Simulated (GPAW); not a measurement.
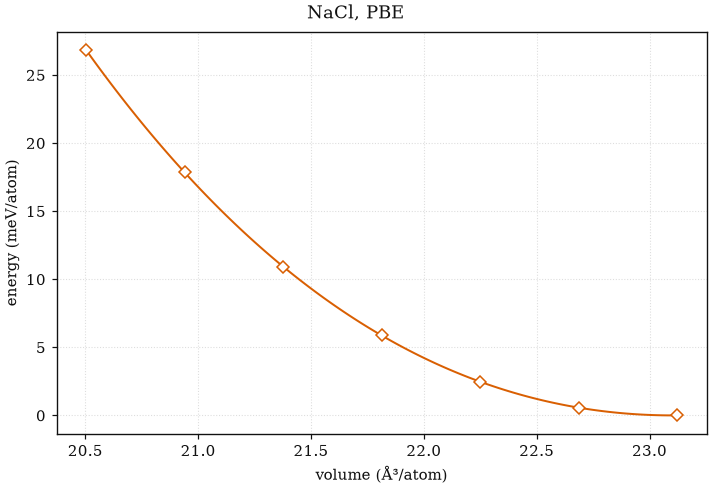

The plot gives the computed energy against volume for NaCl, space group Fm-3m (No. 225).

Starting cell:
```cif
data_structure
_symmetry_space_group_name_H-M 'P 1'
_symmetry_Int_Tables_number 1
_cell_length_a 3.9514
_cell_length_b 3.9514
_cell_length_c 3.9514
_cell_angle_alpha 60.000
_cell_angle_beta 60.000
_cell_angle_gamma 60.000
_cell_volume 43.63
loop_
_atom_site_label
_atom_site_type_symbol
_atom_site_fract_x
_atom_site_fract_y
_atom_site_fract_z
_atom_site_occupancy
Cl1 Cl 0.50000 0.50000 0.50000 1
Na1 Na 0.00000 0.00000 0.00000 1
```

How it was computed, with GPAW 26.7.0: PAW DFT in plane waves, on a grid or in atomic orbitals, no spin polarisation; energies at scaled volumes of the given cell, shape and fractions fixed, counted from the fit's minimum, third-order Birch-Murnaghan fit. Level: PBE.

- k mesh: 7×7×7
- occupations: Fermi–Dirac
- smearing width: 0.05 eV
- potentials: GPAW PAW data sets (gpaw data 1.2.1)
- wave cutoff: 800 eV
- program settings: basis pw

From this curve and the settings, what does the calculation give for the pressure at the same points?

The pressure falls from 3.68 GPa at volume 20.50 Å³/atom to −0.04 GPa at 23.12 Å³/atom.

```tsv
volume (Å³/atom)	pressure (GPa)
20.50	3.68
20.94	2.88
21.38	2.16
21.81	1.52
22.25	0.94
22.69	0.43
23.12	-0.04
```

Limits of the calculation: the fit and the printed pressures don't fully agree, or the minimum lies near the end of the range.

The PBE equation of state behind this (2 atoms in its input) needed 96 s on one thread of Arm Neoverse V1. The host was shared, so the time is rough.
